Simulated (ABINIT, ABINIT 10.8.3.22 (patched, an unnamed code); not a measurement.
**A GW chain in ABINIT: MgO (Fm-3m)**

How does a plane-wave GW calculation on MgO (Fm-3m) run from the first input to the gap?

Method: PBE and many-body steps on it, plane waves, in ABINIT 10.8.3.22 (patched build).

**Experimental background.**

- Gap 7.83 eV: direct gap at Gamma, low temperature; bulk crystal (literature value) (quoted in “The Band-Gap Studies of Short-Period CdO/MgO Superlattices”, 2021, pmc:8035356).

**1. Set-up**

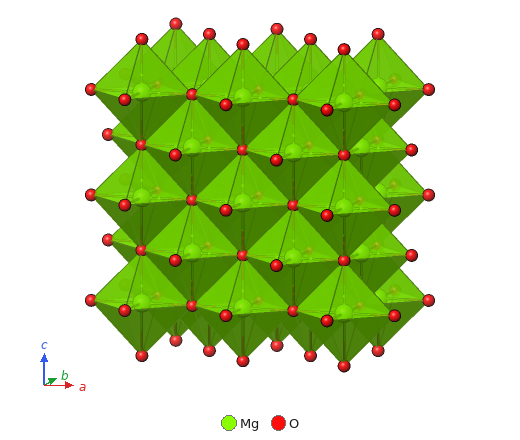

The cell as given, slightly off an axis (magnesium green, oxygen red). 2×1×2 cells are drawn. This picture shows the conventional cell, with its axes. Some periodic images of atoms are drawn too.

The cell and positions are those that the Materials Project relaxed with its own functionals (PBE, PBE+U or r2SCAN), kept fixed.

**2. Ground state**

This step: ABINIT 10.8.3.22 (patched build); DFT, PBE, plane waves, norm-conserving pseudopotentials.

The ground-state density comes first.

Input file run.abi:

```
acell 3*1.0 Angstrom
rprim 
  -0.000000000000 2.097001392700 2.097001392700
  2.097001392700 -0.000000000000 2.097001392700
  2.097001392700 2.097001392700 -0.000000000000
ntypat 2
znucl 12 8
natom 2
typat 1 2
xred 
  0.000000000000 0.000000000000 0.000000000000
  0.500000000000 0.500000000000 0.500000000000
pp_dirpath "pseudos"
pseudos "Mg.upf, O.upf"
ecut 38
ngkpt 8 8 8
nshiftk 1
shiftk 0 0 0
kptopt 1
chksymbreak 0
nband 13
occopt 1
tolvrs 1e-10
nstep 60
prtwf 0
optforces 0
optstress 0
indata_prefix "in"
outdata_prefix "out"
tmpdata_prefix "tmp"
```

The run is started by

```bash
> abinit run.abi > log
```

Numbers of over 12 decimals in the logs are rounded to 6 here.

The program printed:

```text
.Version 10.8.3.22 of ABINIT. v10.8.2 released Aug 2026.

 Symmetries : space group Fm -3 m (#225); Bravais cF (face-center cubic)
================================================================================
 Values of the parameters that define the memory need of the present run
     intxc =       0    ionmov =       0      iscf =       7    lmnmax =       5
     lnmax =       5     mgfft =      32  mpssoang =       3    mqgrid =    3001
     natom =       2  nloc_mem =       1    nspden =       1   nspinor =       1
    nsppol =       1      nsym =      48    n1xccc =    2501    ntypat =       2
    occopt =       1   xclevel =       2
-    mband =          13        mffmem =           1         mkmem =          29
       mpw =        1410          nfft =       32768          nkpt =          29
================================================================================
  Rough estimation (10% accuracy) of disk space for files :
================================================================================

--------------------------------------------------------------------------------
------------- Echo of variables that govern the present computation ------------
--------------------------------------------------------------------------------
 -outvars: echo values of preprocessed input variables --------
            acell      1.8897261259E+00  1.8897261259E+00  1.8897261259E+00 Bohr

      chksymbreak           0
             ecut      3.80000000E+01 Hartree
-          fftalg         112

              ixc     -101130
              kpt      0.00000000E+00  0.00000000E+00  0.00000000E+00
                       1.25000000E-01  0.00000000E+00  0.00000000E+00
                       2.50000000E-01  0.00000000E+00  0.00000000E+00
                       3.75000000E-01  0.00000000E+00  0.00000000E+00
                       5.00000000E-01  0.00000000E+00  0.00000000E+00
                       1.25000000E-01  1.25000000E-01  0.00000000E+00
                       2.50000000E-01  1.25000000E-01  0.00000000E+00
                       3.75000000E-01  1.25000000E-01  0.00000000E+00
                       5.00000000E-01  1.25000000E-01  0.00000000E+00
   [... 18 further rows ...]
                      -3.75000000E-01  5.00000000E-01  1.25000000E-01
                      -2.50000000E-01  5.00000000E-01  2.50000000E-01
         kptrlatt        8    0    0      0    8    0      0    0    8
          kptrlen      4.48334925E+01
P           mkmem          29
            natom           2
            nband          13
            ngfft          32      32      32
             nkpt          29
            nstep          60
             nsym          48
           ntypat           2
              occ      2.000000  2.000000  2.000000  2.000000  2.000000  2.000000
                       2.000000  2.000000  0.000000  0.000000  0.000000  0.000000
                       0.000000
        optforces           0
        optstress           0
            prtwf           0
            rprim     -0.0000000000E+00  2.0970013927E+00  2.0970013927E+00
[...]
spgroup         225

           tolvrs      1.00000000E-10

             xred      0.0000000000E+00  0.0000000000E+00  0.0000000000E+00
[...]
znucl       12.00000    8.00000

================================================================================

 chkinp: Checking input parameters for consistency.

================================================================================
== DATASET  1 ==================================================================
-   mpi_nproc: 1, omp_nthreads: -1 (-1 if OMP is not activated)

--- !DatasetInfo
iteration_state: {dtset: 1, }
dimensions: {natom: 2, nkpt: 29, mband: 13, nsppol: 1, nspinor: 1, nspden: 1, mpw: 1410, }
cutoff_energies: {ecut:  38.0, pawecutdg:  -1.0, }
electrons: {nelect:   1.60000000E+01, charge:   0.00000000E+00, occopt:   1.00000000E+00, tsmear:   1.00000000E-02, }

 Real(R)+Recip(G) space primitive vectors, cartesian coordinates (Bohr,Bohr^-1):
 R(1)=  0.0000000  3.9627583  3.9627583  G(1)= -0.1261747  0.1261747  0.1261747
 R(2)=  3.9627583  0.0000000  3.9627583  G(2)=  0.1261747 -0.1261747  0.1261747
 R(3)=  3.9627583  3.9627583  0.0000000  G(3)=  0.1261747  0.1261747 -0.1261747
 Unit cell volume ucvol=  1.2445798E+02 bohr^3
 Angles (23,13,12)=  6.00000000E+01  6.00000000E+01  6.00000000E+01 degrees

 getcut: wavevector=  0.0000  0.0000  0.0000  ngfft=  32  32  32
         ecut(hartree)=     38.000   => boxcut(ratio)=   2.05769

--- Pseudopotential description ------------------------------------------------
- Mg Generated using ONCVPSP code by D. R. Hamann
- 12.00000  10.00000  171031                  znucl, zion, pspdat
12 -101130 1 -1 1510                          pspcod,pspxc,lmax,lloc,mmax
     nproj     2     2     0
  pspatm : epsatm=    9.22893308
         --- l  ekb(1:nproj) -->
[...]
pspatm: atomic psp has been read  and splines computed

- O Generated using ONCVPSP code by D. R. Hamann
-  8.00000   6.00000  171031                  znucl, zion, pspdat
12 -101130 2 -1 936                           pspcod,pspxc,lmax,lloc,mmax
     nproj     2     2     1
  pspatm : epsatm=    6.19545534
         --- l  ekb(1:nproj) -->
[...]
1   -4.717130   -1.149271
             2   -1.331955
 pspatm: atomic psp has been read  and splines computed

   2.46790215E+02                                ecore*ucvol(ha*bohr**3)
--------------------------------------------------------------------------------

_setup2: Arith. and geom. avg. npw (full set) are    1393.920    1393.901

================================================================================

--- !BeginCycle
iteration_state: {dtset: 1, }
solver: {iscf: 7, nstep: 60, nline: 4, wfoptalg: 0, }
tolerances: {tolvrs: 1.00E-10, }

     iter   Etot(hartree)      deltaE(h)  residm     vres2
 ETOT  1  -75.935065408622    -7.594E+01 9.238E-02 3.759E+02
 ETOT  2  -75.948061304470    -1.300E-02 1.782E-03 3.414E+02
 ETOT  3  -76.049589092534    -1.015E-01 3.706E-03 3.355E+00
 ETOT  4  -76.050443848705    -8.548E-04 6.433E-04 6.727E-03
 ETOT  5  -76.050444348283    -4.996E-07 3.028E-04 2.929E-04
 ETOT  6  -76.050444431524    -8.324E-08 1.825E-04 1.734E-05
 ETOT  7  -76.050444434782    -3.258E-09 9.311E-05 2.500E-07
 ETOT  8  -76.050444434798    -1.646E-11 6.468E-05 1.722E-08
 ETOT  9  -76.050444434803    -4.434E-12 3.138E-05 4.688E-11

 At SCF step    9       vres2   =  4.69E-11 < tolvrs=  1.00E-10 =>converged.

--- !ResultsGS
iteration_state: {dtset: 1, }
comment   : Summary of ground state results
lattice_vectors:
- [ -0.0000000,   3.9627583,   3.9627583, ]
- [  3.9627583,  -0.0000000,   3.9627583, ]
- [  3.9627583,   3.9627583,  -0.0000000, ]
lattice_lengths: [   5.60419,    5.60419,    5.60419, ]
lattice_angles: [ 60.000,  60.000,  60.000, ] # degrees, (23, 13, 12)
lattice_volume:   1.2445798E+02
convergence: {deltae: -4.434E-12, res2:  4.688E-11, residm:  3.138E-05, diffor:  0.000E+00, }
etotal    :  -7.60504444E+01
entropy   :   0.00000000E+00
fermie    :   1.77897150E-01
cartesian_stress_tensor: null
pressure_GPa: null
xred      :
- [  0.0000E+00,   0.0000E+00,   0.0000E+00, Mg]
- [  5.0000E-01,   5.0000E-01,   5.0000E-01,  O]
cartesian_forces: null
force_length_stats: {min: null, max: null, mean: null, }

 Integrated electronic density in atomic spheres:
 ------------------------------------------------
 Atom  Sphere_radius  Integrated_density
    1        2.00000          8.40527242
    2        2.00000          6.31969377
================================================================================

 ----iterations are completed or convergence reached----

 Mean square residual over all n,k,spin=   88.198E-09; max=  31.375E-06
 reduced coordinates (array xred) for    2 atoms
       0.000000000000      0.000000000000      0.000000000000
       0.500000000000      0.500000000000      0.500000000000
 rms dE/dt=  0.0000E+00; max dE/dt=  0.0000E+00; dE/dt below (all hartree)
    1       0.000000000000      0.000000000000      0.000000000000
    2       0.000000000000      0.000000000000      0.000000000000

 cartesian coordinates (angstrom) at end:
    1      0.000000     0.000000     0.000000
    2      2.097001     2.097001     2.097001
 length scales=  1.889726125908  1.889726125908  1.889726125908 bohr
              =  1.000000000000  1.000000000000  1.000000000000 angstroms
 prteigrs : about to open file out_EIG
 Fermi (or HOMO) energy (hartree) =   0.17790   Average Vxc (hartree)=  -0.42142
 Eigenvalues (hartree) for nkpt=  29  k points:
 kpt#   1, nband= 13, wtk=  0.00195, kpt=  0.0000  0.0000  0.0000 (reduced coord)
  -2.47971   -1.25783   -1.25783   -1.25783   -0.45613    0.17790    0.17790    0.17790
   0.35778    0.76721    0.76721    0.76721    0.90692
 prteigrs : prtvol=0 or 1, do not print more k-points.

--- !EnergyTerms
iteration_state     : {dtset: 1, }
comment             : Components of total free energy in Hartree
kinetic             :  4.53474650730918E+01
hartree             :  2.06541409295740E+01
xc                  : -1.22547802114031E+01
Ewald energy        : -4.75873828125848E+01
psp_core            :  1.98291994737388E+00
local_psp           : -6.34768462250480E+01
non_local_psp       : -2.07159611358062E+01
total_energy        : -7.60504444348025E+01
total_energy_eV     : -2.06943801769393E+03
band_energy         : -1.27012741502432E+01

== END DATASET(S) ==============================================================
================================================================================

 -outvars: echo values of variables after computation  --------
           etotal     -7.6050444435E+01
            nband          13
             nkpt          29
          spgroup         225
 [... the other variables as echoed above ...]

 Calculation completed.
```

Run time: 13 s. Hardware: 1 MPI rank of Arm Neoverse V1, shared host; peak memory 0.07 GiB.

This step gave:

```yaml
total_energy: -2069.4380 eV
gap: 4.895 eV
k_of_the_valence_top: 0, 0, 0
k_of_the_conduction_bottom: 0, 0, 0
least_direct_gap: 4.895 eV
```

The gap is direct, at Γ.

**3. Bands along the symmetry lines**

The cheap functional maps the bands first; the places of the edges decide which points the dearer methods must see.

Input file run.abi:

```
acell 3*1.0 Angstrom
rprim 
  -0.000000000000 2.097001392700 2.097001392700
  2.097001392700 -0.000000000000 2.097001392700
  2.097001392700 2.097001392700 -0.000000000000
ntypat 2
znucl 12 8
natom 2
typat 1 2
xred 
  0.000000000000 0.000000000000 0.000000000000
  0.500000000000 0.500000000000 0.500000000000
pp_dirpath "pseudos"
pseudos "Mg.upf, O.upf"
ecut 38
iscf -2
irdden 1
kptopt 0
nkpt 50
kpt 
  0.00000000 0.00000000 0.00000000
  0.06250000 0.00000000 0.06250000
  0.12500000 0.00000000 0.12500000
  0.18750000 0.00000000 0.18750000
  0.25000000 0.00000000 0.25000000
  0.31250000 0.00000000 0.31250000
  0.37500000 0.00000000 0.37500000
  0.43750000 0.00000000 0.43750000
  0.50000000 0.00000000 0.50000000
  0.51562500 0.03125000 0.51562500
  0.53125000 0.06250000 0.53125000
  0.54687500 0.09375000 0.54687500
  0.56250000 0.12500000 0.56250000
  0.57812500 0.15625000 0.57812500
  0.59375000 0.18750000 0.59375000
  0.60937500 0.21875000 0.60937500
  0.62500000 0.25000000 0.62500000
  0.37500000 0.37500000 0.75000000
  0.32812500 0.32812500 0.65625000
  0.28125000 0.28125000 0.56250000
  0.23437500 0.23437500 0.46875000
  0.18750000 0.18750000 0.37500000
  0.14062500 0.14062500 0.28125000
  0.09375000 0.09375000 0.18750000
  0.04687500 0.04687500 0.09375000
  0.00000000 0.00000000 0.00000000
  0.06250000 0.06250000 0.06250000
  0.12500000 0.12500000 0.12500000
  0.18750000 0.18750000 0.18750000
  0.25000000 0.25000000 0.25000000
  0.31250000 0.31250000 0.31250000
  0.37500000 0.37500000 0.37500000
  0.43750000 0.43750000 0.43750000
  0.50000000 0.50000000 0.50000000
  0.50000000 0.46875000 0.53125000
  0.50000000 0.43750000 0.56250000
  0.50000000 0.40625000 0.59375000
  0.50000000 0.37500000 0.62500000
  0.50000000 0.34375000 0.65625000
  0.50000000 0.31250000 0.68750000
  0.50000000 0.28125000 0.71875000
  0.50000000 0.25000000 0.75000000
  0.50000000 0.21875000 0.71875000
  0.50000000 0.18750000 0.68750000
  0.50000000 0.15625000 0.65625000
  0.50000000 0.12500000 0.62500000
  0.50000000 0.09375000 0.59375000
  0.50000000 0.06250000 0.56250000
  0.50000000 0.03125000 0.53125000
  0.50000000 0.00000000 0.50000000
istwfk *1
nband 15
nbdbuf 2
tolwfr 1e-08
nstep 40
prtwf 0
prtvol 0
indata_prefix "in"
outdata_prefix "out"
tmpdata_prefix "tmp"
```

The run is started by

```bash
> abinit run.abi > log
```

The program printed:

```text
.Version 10.8.3.22 of ABINIT. v10.8.2 released Aug 2026.

 Symmetries : space group Fm -3 m (#225); Bravais cF (face-center cubic)
[... echo of the input left out ...]
== DATASET  1 ==================================================================
-   mpi_nproc: 1, omp_nthreads: -1 (-1 if OMP is not activated)

--- !DatasetInfo
iteration_state: {dtset: 1, }
dimensions: {natom: 2, nkpt: 50, mband: 15, nsppol: 1, nspinor: 1, nspden: 1, mpw: 1411, }
cutoff_energies: {ecut:  38.0, pawecutdg:  -1.0, }
electrons: {nelect:   1.60000000E+01, charge:   0.00000000E+00, occopt:   1.00000000E+00, tsmear:   1.00000000E-02, }

 Real(R)+Recip(G) space primitive vectors, cartesian coordinates (Bohr,Bohr^-1):
 R(1)=  0.0000000  3.9627583  3.9627583  G(1)= -0.1261747  0.1261747  0.1261747
 R(2)=  3.9627583  0.0000000  3.9627583  G(2)=  0.1261747 -0.1261747  0.1261747
 R(3)=  3.9627583  3.9627583  0.0000000  G(3)=  0.1261747  0.1261747 -0.1261747
 Unit cell volume ucvol=  1.2445798E+02 bohr^3
 Angles (23,13,12)=  6.00000000E+01  6.00000000E+01  6.00000000E+01 degrees

 getcut: wavevector=  0.0000  0.0000  0.0000  ngfft=  32  32  32
         ecut(hartree)=     38.000   => boxcut(ratio)=   2.05769

--- Pseudopotential description ------------------------------------------------
- Mg Generated using ONCVPSP code by D. R. Hamann
- 12.00000  10.00000  171031                  znucl, zion, pspdat
12 -101130 1 -1 1510                          pspcod,pspxc,lmax,lloc,mmax
     nproj     2     2     0
  pspatm : epsatm=    9.22893308
         --- l  ekb(1:nproj) -->
             0    2.250005   -0.808630
             1   -6.469357   -2.503313
 pspatm: atomic psp has been read  and splines computed

- O Generated using ONCVPSP code by D. R. Hamann
-  8.00000   6.00000  171031                  znucl, zion, pspdat
12 -101130 2 -1 936                           pspcod,pspxc,lmax,lloc,mmax
     nproj     2     2     1
  pspatm : epsatm=    6.19545534
         --- l  ekb(1:nproj) -->
             0    6.056735    0.824024
[...]
2   -1.331955
 pspatm: atomic psp has been read  and splines computed

--------------------------------------------------------------------------------

================================================================================
 prteigrs : about to open file out_EIG
 Non-SCF case, kpt    1 (  0.00000  0.00000  0.00000), residuals and eigenvalues=
  3.62E-09  2.32E-09  3.41E-09  4.94E-09  9.15E-09  1.91E-09  5.29E-09  8.93E-09
  4.40E-09  1.83E-09  8.92E-09  2.29E-09  6.87E-09  3.16E-08  2.61E-07
 -2.4797E+00 -1.2578E+00 -1.2578E+00 -1.2578E+00 -4.5613E-01  1.7790E-01
  1.7790E-01  1.7790E-01  3.5778E-01  7.6721E-01  7.6721E-01  7.6721E-01
[...]
Non-SCF case, kpt    2 (  0.06250  0.00000  0.06250), residuals and eigenvalues=
  3.02E-09  8.62E-09  1.99E-09  6.39E-09  3.31E-09  3.28E-09  1.66E-09  3.81E-09
[...]
3.33E-09  1.27E-09  8.65E-10  3.46E-09  1.92E-09  1.81E-09  5.31E-09  4.86E-09
  4.55E-09  6.95E-10  6.38E-09  1.73E-09  4.85E-09  4.94E-08  4.13E-07
[...]
Non-SCF case, kpt   49 (  0.50000  0.03125  0.53125), residuals and eigenvalues=
[...]
Non-SCF case, kpt   50 (  0.50000  0.00000  0.50000), residuals and eigenvalues=
[...]
-2.4793E+00 -1.2606E+00 -1.2589E+00 -1.2589E+00 -3.9813E-01  2.7623E-02
  1.2827E-01  1.2827E-01  5.1764E-01  5.5107E-01  6.6414E-01  8.8312E-01
[...]
--- !ResultsGS
iteration_state: {dtset: 1, }
comment   : Summary of ground state results
lattice_vectors:
- [ -0.0000000,   3.9627583,   3.9627583, ]
- [  3.9627583,  -0.0000000,   3.9627583, ]
- [  3.9627583,   3.9627583,  -0.0000000, ]
lattice_lengths: [   5.60419,    5.60419,    5.60419, ]
lattice_angles: [ 60.000,  60.000,  60.000, ] # degrees, (23, 13, 12)
lattice_volume:   1.2445798E+02
convergence: {deltae:  0.000E+00, res2:  0.000E+00, residm:  9.981E-09, diffor:  0.000E+00, }
etotal    :  -7.60504444E+01
entropy   :   0.00000000E+00
fermie    :   1.77897150E-01
cartesian_stress_tensor: null
pressure_GPa: null
xred      :
- [  0.0000E+00,   0.0000E+00,   0.0000E+00, Mg]
- [  5.0000E-01,   5.0000E-01,   5.0000E-01,  O]
cartesian_forces: null
force_length_stats: {min: null, max: null, mean: null, }

 Integrated electronic density in atomic spheres:
 ------------------------------------------------
 Atom  Sphere_radius  Integrated_density
[...]
================================================================================

 ----iterations are completed or convergence reached----

 Mean square residual over all n,k,spin=   35.766E-10; max=  99.810E-10
 reduced coordinates (array xred) for    2 atoms
       0.000000000000      0.000000000000      0.000000000000
       0.500000000000      0.500000000000      0.500000000000

 cartesian coordinates (angstrom) at end:
    1      0.000000     0.000000     0.000000
    2      2.097001     2.097001     2.097001
 length scales=  1.889726125908  1.889726125908  1.889726125908 bohr
              =  1.000000000000  1.000000000000  1.000000000000 angstroms
 prteigrs : about to open file out_EIG
 Eigenvalues (hartree) for nkpt=  50  k points:
 kpt#   1, nband= 15, wtk=  1.00000, kpt=  0.0000  0.0000  0.0000 (reduced coord)
[...]
kpt#   2, nband= 15, wtk=  1.00000, kpt=  0.0625  0.0000  0.0625 (reduced coord)
[...]
kpt#   3, nband= 15, wtk=  1.00000, kpt=  0.1250  0.0000  0.1250 (reduced coord)
[...]
kpt#  49, nband= 15, wtk=  1.00000, kpt=  0.5000  0.0313  0.5313 (reduced coord)
  -2.47926   -1.26059   -1.25893   -1.25892   -0.39804    0.02832    0.12683    0.12764
   0.51993    0.55330    0.66333    0.87823    0.88457    1.12988    1.18625
 kpt#  50, nband= 15, wtk=  1.00000, kpt=  0.5000  0.0000  0.5000 (reduced coord)
  -2.47926   -1.26059   -1.25891   -1.25891   -0.39813    0.02762    0.12827    0.12827
   0.51764    0.55107    0.66414    0.88312    0.88312    1.12685    1.18428

== END DATASET(S) ==============================================================
================================================================================

 -outvars: echo values of variables after computation  --------
            nband          15
             nkpt          50
          spgroup         225
 [... the other variables as echoed above ...]

 Calculation completed.
```

Run time: 11 s. Hardware: 1 MPI rank; peak memory 0.07 GiB.

Numbers from this step:

- gap: 4.895 eV
- k of the valence top: 0, 0, 0
- k of the conduction bottom: 0, 0, 0
- least direct gap: 4.895 eV

The gap is 4.895 eV, as in the run before at this level.

The electronic bands at the labelled points (eV, zero at the top of the highest filled band; v1 is the highest filled band, c1 the lowest empty one):

```tsv
point	v4	v3	v2	v1	c1	c2	c3	c4
Γ	-17.25	0.00	0.00	0.00	4.89	16.04	16.04	16.04
X	-15.67	-4.09	-1.35	-1.35	9.24	10.15	13.23	19.19
U	-15.65	-3.50	-2.72	-1.15	10.22	11.95	12.66	18.34
jump to K	-15.65	-3.50	-2.72	-1.15	10.22	11.95	12.66	18.34
Γ	-17.25	0.00	0.00	0.00	4.89	16.04	16.04	16.04
L	-15.90	-4.64	-0.65	-0.65	8.02	12.76	16.49	16.49
W	-15.61	-2.96	-2.96	-1.78	11.77	11.77	12.35	15.74
X	-15.67	-4.09	-1.35	-1.35	9.24	10.15	13.23	19.19
```

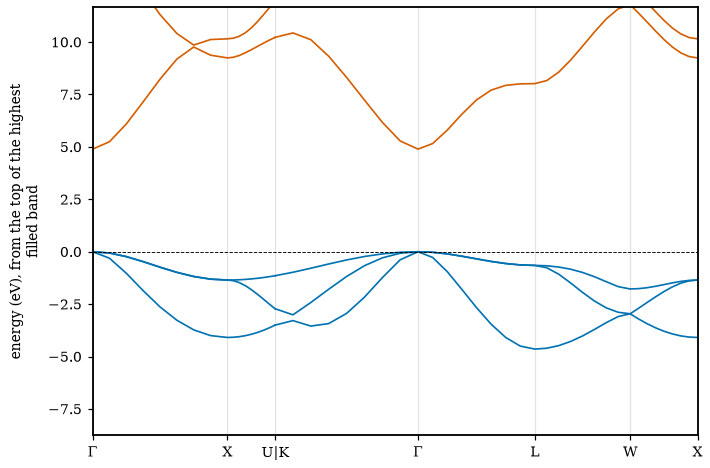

Electronic bands along the path; lines of filled and empty bands in two colours.

[end of part 1 of 2]

[Paths, hosts, dates, memory and timing lines, banners, echoed tables and standing remarks are left out of the program output.]

[Logs are printed without paths, hosts, clocks, repeated set-up lines and the standing remarks that a program may print on its own settings, such as how far it seeks lower states.]

[Runs of the session that timed out or met a known fault of the program may be left out.]

[Hosts, paths, dates, database ids (printed as entryN), source tags and the programs' standing remarks are cut or masked in the printed files.]

[G0W0 gaps are taken among the corrected bands and points alone; a level outside them can change the order at an edge.]

[Where the unnamed code stands beside ABINIT at settings called matched, ABINIT's density can come from a denser mesh and the files from another edition; pairs whose starting gaps differed by over 0.03 eV were left out, so agreement reads better than it is.]
